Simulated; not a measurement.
# The cluster C₄Be: a spread of methods and bases

Aim: run the cluster C₄Be under a spread of inputs, and see what each costs and gives.

Computed with an electronic-structure code, Gaussian basis. Level: the settings change from run to run.

## Step 1: The molecule

An earlier PBE0-D4 in a triple-zeta def2 set relaxation fixed the geometry.

5 atoms, charge 0, spin multiplicity 1.

Atoms are counted from 1 here; the program's logs count them from 0.

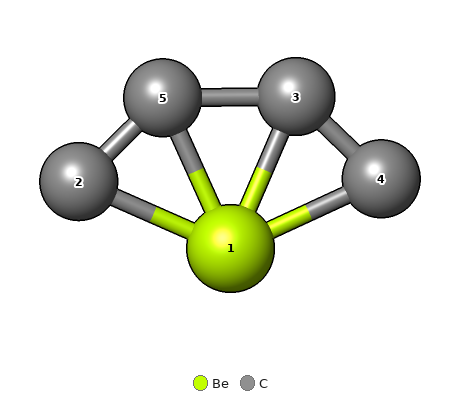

The structure; beryllium green, carbon grey; atoms are numbered from 1 in the order of the file.

## Step 2: BHLYP/pcseg-2

This run has coordinates scaled by 1.05.

Contents of in.yaml:

```yaml
crystal:
  periodic: [false, false, false]
  atoms:
    - {symbol: Be, position_ang: [0.166237, -0.956539, -0.013245]}
    - {symbol: C, position_ang: [-1.621112, -0.500971, -0.010162]}
    - {symbol: C, position_ang: [0.610297, 0.818053, 0.012739]}
    - {symbol: C, position_ang: [1.695133, 0.075174, 0.004270]}
    - {symbol: C, position_ang: [-0.850544, 0.564283, 0.006398]}
basis:
  gaussian: {orbitals: pcseg-2}
hamiltonian: {xc: {name: BHLYP}}
scf: {omitted_lower_state_checks: [starts]}
output: {forces: true}
```

Command:

```sh
$ dft run in.yaml --threads 4 --pin off --events-out ev --progress --plain --max-ram 3916MiB
```

Output:

```text
Functional definition: BHLYP
  name "BHLYP"
  cite "Becke, J. Chem. Phys. 98, 1372 (1993) doi:10.1063/1.464304"
  cite "Becke, Phys. Rev. A 38, 3098 (1988) doi:10.1103/PhysRevA.38.3098"
  cite "Lee, Yang & Parr, Phys. Rev. B 37, 785 (1988) doi:10.1103/PhysRevB.37.785"
  parameter a = 0.5
  exchange = (1 - a)*b88_x + a*exact_x
  correlation = lyp_c
these checks for a lower state are left out or cut short: starts
877 factors; their error is unknown
mean field evaluation 1: about -4536.0328 eV, gradient 3.7e1 eV
mean field evaluation 2: about -4538.0771 eV, gradient 2.5e1 eV
mean field evaluation 4: about -4539.8535 eV, gradient 3.0e0 eV
mean field evaluation 8: about -4539.8792 eV, gradient 3.0e-2 eV
mean field evaluation 16: about -4539.9103 eV, gradient 3.1e-4 eV
mean field -4539.91026910 eV, -166.8386251278 hartree, gradient 3.7e-5 eV, S^2 0.000000; 0 other end points of the search recorded, 0 dependent functions left out
the calculation of the forces begins
reference -4539.91041950 eV, -166.8386306549 hartree; 14, 14 occupied and 121, 121 virtual orbitals, 877 factors
Total energy: -4539.91041950 eV, -166.8386306549 hartree
Atom 0 at     0.166237    -0.956539    -0.013245 Å, force    -0.321031     1.847308     0.025584 eV/Å
Atom 1 at    -1.621112    -0.500971    -0.010162 Å, force     3.600140     3.977658     0.063206 eV/Å
Atom 2 at     0.610297     0.818053     0.012739 Å, force     1.760488    -3.997425    -0.053240 eV/Å
Atom 3 at     1.695133     0.075174     0.004270 Å, force    -4.731294     2.529934     0.026863 eV/Å
Atom 4 at    -0.850544     0.564283     0.006398 Å, force    -0.308304    -4.357475    -0.062413 eV/Å
Dipole moment:     0.069184    -0.398239    -0.005516 e Å
Checks for a lower state left out: starts
```

Run time: 1.2 s. Hardware: 4 threads of Arm Neoverse V1, shared host.

Largest force 5.365 eV/Å, dipole 1.94 D.

## Step 3: CCSD/cc-pVTZ-DK

This run has charge +1, multiplicity 2, atoms shaken by 0.15 Å, finite nuclei.

Contents of in.yaml:

```yaml
crystal:
  periodic: [false, false, false]
  atoms:
    - {symbol: Be, position_ang: [0.028717, -1.058045, 0.137583]}
    - {symbol: C, position_ang: [-1.075678, -0.548992, -0.135711]}
    - {symbol: C, position_ang: [0.234651, 0.704088, 0.190207]}
    - {symbol: C, position_ang: [1.712673, -0.062737, 0.085224]}
    - {symbol: C, position_ang: [-1.034273, 0.651628, 0.101574]}
basis:
  gaussian: {orbitals: cc-pVTZ-DK, nuclear_model: gaussian}
total_charge: 1
magnetization: {spin_polarized: true, initial_magnetization: 1}
hamiltonian: {xc: {name: HF}}
correlation: {method: ccsd}
scf: {omitted_lower_state_checks: [starts]}
```

Same command.

Output:

```text
Functional definition: HF
  name "HF"
  cite "Fock, Z. Phys. 61, 126 (1930) doi:10.1007/BF01340294"
  parent pbe
  exchange = exact_x
  correlation = 0
these checks for a lower state are left out or cut short: starts
891 factors; integrals over basis functions are off by at most 9.1e-4 eV
mean field evaluation 1: about -4494.0657 eV, gradient 3.3e1 eV
mean field evaluation 2: about -4494.0766 eV, gradient 3.3e1 eV
mean field evaluation 4: about -4500.2428 eV, gradient 5.4e0 eV
mean field evaluation 8: about -4500.9593 eV, gradient 1.5e0 eV
mean field evaluation 16: about -4501.3748 eV, gradient 2.7e-1 eV
mean field evaluation 32: about -4501.4122 eV, gradient 7.2e-3 eV
mean field evaluation 64: about -4499.3487 eV, gradient 3.4e0 eV
mean field evaluation 96: about -4501.1446 eV, gradient 1.7e0 eV
mean field -4501.41223698 eV, -165.4238485421 hartree, gradient 8.0e-6 eV, S^2 1.610472; 1 other end points of the search recorded, 0 dependent functions left out
determinant -4501.41223698 eV, -165.4238485421 hartree, with singles and doubles -4517.55772262 eV, -166.0171841957 hartree
determinant -4500.74255013 eV, -165.3992380045 hartree, with singles and doubles -4516.69373461 eV, -165.9854332218 hartree
4 core orbitals not correlated: weight in the atoms' cores, before any rotation towards them, 1.000 or more for the frozen orbitals, at most 0.000 for the correlated occupied ones
reference -4501.41223698 eV, -165.4238485421 hartree; 10, 9 occupied and 136, 137 virtual orbitals, 891 factors
second order -14.57486284 eV of doubles, -0.00000000 eV of singles
cycle   1  -15.97565539 eV  change    -1.2e0 eV  update   3.7e-2
cycle   2  -16.04209371 eV  change   -6.6e-2 eV  update   1.7e-2
cycle   3  -16.05006404 eV  change   -8.0e-3 eV  update   1.3e-2
cycle   4  -16.09388845 eV  change   -4.4e-2 eV  update   9.9e-3
cycle   5  -16.12571093 eV  change   -3.2e-2 eV  update   5.9e-3
cycle   6  -16.13687017 eV  change   -1.1e-2 eV  update   3.3e-3
cycle   7  -16.14058099 eV  change   -3.7e-3 eV  update   2.5e-3
cycle   8  -16.14352018 eV  change   -2.9e-3 eV  update   2.1e-3
cycle   9  -16.14273225 eV  change    7.9e-4 eV  update   1.5e-3
cycle  10  -16.14178381 eV  change    9.5e-4 eV  update   1.1e-3
cycle  11  -16.14211770 eV  change   -3.3e-4 eV  update   6.9e-4
cycle  12  -16.14182658 eV  change    2.9e-4 eV  update   4.7e-4
cycle  13  -16.14254076 eV  change   -7.1e-4 eV  update   2.8e-4
cycle  14  -16.14257930 eV  change   -3.9e-5 eV  update   1.7e-4
cycle  15  -16.14277148 eV  change   -1.9e-4 eV  update   9.0e-5
cycle  16  -16.14274692 eV  change    2.5e-5 eV  update   5.3e-5
cycle  17  -16.14272224 eV  change    2.5e-5 eV  update   3.3e-5
cycle  18  -16.14268610 eV  change    3.6e-5 eV  update   1.9e-5
cycle  19  -16.14266903 eV  change    1.7e-5 eV  update   1.0e-5
cycle  20  -16.14265672 eV  change    1.2e-5 eV  update   6.5e-6
WARN: the results are in doubt because among natural orbitals full CI differs from the method by -0.182 eV
Total energy: -4517.55489369 eV, -166.0170802345 hartree
Relativity: scalar
In doubt: among natural orbitals full CI differs from the method by -0.182 eV
Checks for a lower state left out: starts
```

Wall time 36 s (4 threads of Arm Neoverse V1, shared host); peak memory 2.5 GiB.

⟨S²⟩ 1.610, T1 0.079 (high: a single determinant is a poor start). The spin excess of 0.86 shows a contaminated determinant. The log holds a warning on this run.

## Step 4: HSE06/cc-pVTZ

Options: multiplicity 3, coordinates scaled by 1.25, finite nuclei, D4 dispersion.

Contents of in.yaml:

```yaml
crystal:
  periodic: [false, false, false]
  atoms:
    - {symbol: Be, position_ang: [0.197901, -1.138736, -0.015768]}
    - {symbol: C, position_ang: [-1.929895, -0.596394, -0.012097]}
    - {symbol: C, position_ang: [0.726544, 0.973873, 0.015166]}
    - {symbol: C, position_ang: [2.018015, 0.089493, 0.005083]}
    - {symbol: C, position_ang: [-1.012553, 0.671765, 0.007617]}
basis:
  gaussian: {orbitals: cc-pVTZ, nuclear_model: gaussian}
magnetization: {spin_polarized: true, initial_magnetization: 2}
hamiltonian: {xc: {name: HSE06}, dispersion: d4}
scf: {omitted_lower_state_checks: [starts]}
```

Launched as before.

Output:

```text
Functional definition: HSE06
  name "HSE06"
  cite "Heyd, Scuseria & Ernzerhof, J. Chem. Phys. 118, 8207 (2003) doi:10.1063/1.1564060"
  cite "Krukau, Vydrov, Izmaylov & Scuseria, J. Chem. Phys. 125, 224106 (2006) doi:10.1063/1.2404663"
  cite "Heyd & Scuseria, J. Chem. Phys. 120, 7274 (2004) doi:10.1063/1.1668634"
  cite "Ernzerhof & Perdew, J. Chem. Phys. 109, 3313 (1998) doi:10.1063/1.476928"
  cite "Perdew, Burke & Ernzerhof, Phys. Rev. Lett. 77, 3865 (1996) doi:10.1103/PhysRevLett.77.3865"
  parent pbe
  parameter a = 0.25
  parameter omega = 0.11/bohr
  # The whole range is PBE's own exchange, as in plane waves. The composition of these papers is wPBEh.
  exchange = pbe_x - a*pbe_x_sr(omega) + a*exact_x_sr(omega)
  correlation = pbe_c
these checks for a lower state are left out or cut short: starts
854 factors; their error is unknown
68 factors; integrals over basis functions are off by at most 2.4e-6 eV
mean field evaluation 1: about -4525.4980 eV, gradient 2.3e1 eV
mean field evaluation 2: about -4498.7720 eV, gradient 6.5e1 eV
mean field evaluation 4: about -4528.5265 eV, gradient 1.3e1 eV
mean field evaluation 8: about -4529.4310 eV, gradient 4.4e-1 eV
mean field evaluation 16: about -4529.4380 eV, gradient 2.9e-1 eV
mean field evaluation 32: about -4529.9532 eV, gradient 6.1e-6 eV
mean field -4529.95317617 eV, -166.4727087118 hartree, gradient 4.3e-6 eV, S^2 2.031365; 0 other end points of the search recorded, 0 dependent functions left out
reference -4529.95321788 eV, -166.4727102444 hartree; 15, 13 occupied and 135, 137 virtual orbitals, 854 factors
Total energy: -4530.03955609 eV, -166.4758831151 hartree
Checks for a lower state left out: starts
```

It took 6 s on 4 threads of Arm Neoverse V1, shared host.

⟨S²⟩ 2.031.

## Step 5: r2SCAN50/cc-pVTZ

Options: finite nuclei.

Contents of in.yaml:

```yaml
crystal:
  periodic: [false, false, false]
  atoms:
    - {symbol: Be, position_ang: [0.158321, -0.910989, -0.012615]}
    - {symbol: C, position_ang: [-1.543916, -0.477115, -0.009678]}
    - {symbol: C, position_ang: [0.581235, 0.779098, 0.012133]}
    - {symbol: C, position_ang: [1.614412, 0.071594, 0.004066]}
    - {symbol: C, position_ang: [-0.810042, 0.537412, 0.006093]}
basis:
  gaussian: {orbitals: cc-pVTZ, nuclear_model: gaussian}
hamiltonian: {xc: {name: r2SCAN50}}
scf: {omitted_lower_state_checks: [starts]}
output: {forces: true}
```

Launched as before.

Output:

```text
Functional definition: r2SCAN50
  name "r2SCAN50"
  cite "Bursch, Neugebauer, Ehlert & Grimme, J. Chem. Phys. 156, 134105 (2022) doi:10.1063/5.0086040"
  cite "Furness, Kaplan, Ning, Perdew & Sun, J. Phys. Chem. Lett. 11, 8208 (2020) doi:10.1021/acs.jpclett.0c02405"
  cite "Furness, Kaplan, Ning, Perdew & Sun, J. Phys. Chem. Lett. 11, 9248 (2020) doi:10.1021/acs.jpclett.0c03077"
  parent r2scan
  parameter a = 0.5
  parameter k0 = 0.174
  parameter k1 = 0.065
  parameter a1 = 4.9479
  exchange = (1 - a)*r2scan_x(k0 = k0, k1 = k1, a1 = a1) + a*exact_x
  correlation = r2scan_c
these checks for a lower state are left out or cut short: starts
930 factors; their error is unknown
mean field evaluation 1: about -4535.9337 eV, gradient 3.7e1 eV
mean field evaluation 2: about -4538.2676 eV, gradient 2.1e1 eV
mean field evaluation 4: about -4539.3575 eV, gradient 1.5e0 eV
mean field evaluation 8: about -4539.3659 eV, gradient 2.2e-2 eV
mean field evaluation 16: about -4539.3730 eV, gradient 3.2e-5 eV
mean field -4539.37295615 eV, -166.8188792411 hartree, gradient 3.3e-5 eV, S^2 0.000000; 0 other end points of the search recorded, 0 dependent functions left out
the calculation of the forces begins
reference -4539.37296335 eV, -166.8188795056 hartree; 14, 14 occupied and 136, 136 virtual orbitals, 930 factors
Total energy: -4539.37296335 eV, -166.8188795056 hartree
Atom 0 at     0.158321    -0.910989    -0.012615 Å, force    -0.052970     0.305115     0.004231 eV/Å
Atom 1 at    -1.543916    -0.477115    -0.009678 Å, force     0.661755     0.980482     0.015164 eV/Å
Atom 2 at     0.581235     0.779098     0.012133 Å, force     0.753104    -0.891404    -0.011156 eV/Å
Atom 3 at     1.614412     0.071594     0.004066 Å, force    -0.953944     0.699543     0.008080 eV/Å
Atom 4 at    -0.810042     0.537412     0.006093 Å, force    -0.407945    -1.093736    -0.016319 eV/Å
Dipole moment:     0.050244    -0.289282    -0.004008 e Å
Checks for a lower state left out: starts
```

Run time: 2.3 s. Hardware: 4 threads of Arm Neoverse V1, shared host.

Largest force 1.183 eV/Å, dipole 1.41 D.

## Step 6: The runs in one table

```csv
level,charge,multiplicity,geometry,functions,energy (eV),time
BHLYP/pcseg-2,0,1,scaled,135,-4539.910,1.2 s
CCSD/cc-pVTZ-DK,1,2,shaken,150,-4517.555,36 s
HSE06/cc-pVTZ,0,3,scaled,150,-4530.040,6 s
r2SCAN50/cc-pVTZ,0,1,relaxed,150,-4539.373,2.3 s
```

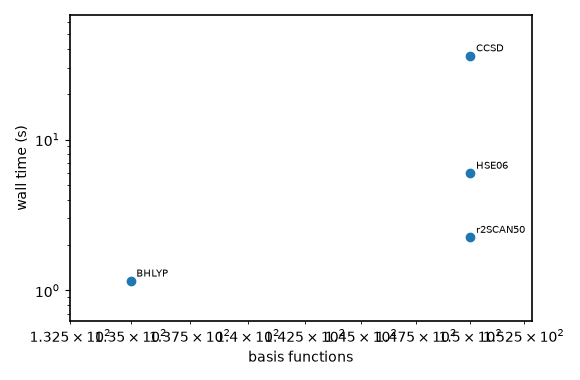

Wall time against the number of basis functions (shared host).

## Step 7: What came out

| quantity | value |
| --- | --- |
| runs | 4 |
| quickest | BHLYP/pcseg-2, 1.2 s |
| slowest | CCSD/cc-pVTZ-DK, 36 s |

**Reading.** The runs differ in state or geometry as well as level, so their energies can't be set against each other. CCSD/cc-pVTZ-DK took 31 times as long as BHLYP/pcseg-2. The jobs differ in tasks and options as well as level. At the PBE0-D4/def2-TZVP geometry and in the same state, the sound runs without point charges leave forces up to 1.18 eV/Å (r2SCAN50/cc-pVTZ), against 5.4 eV/Å where the atoms were moved.
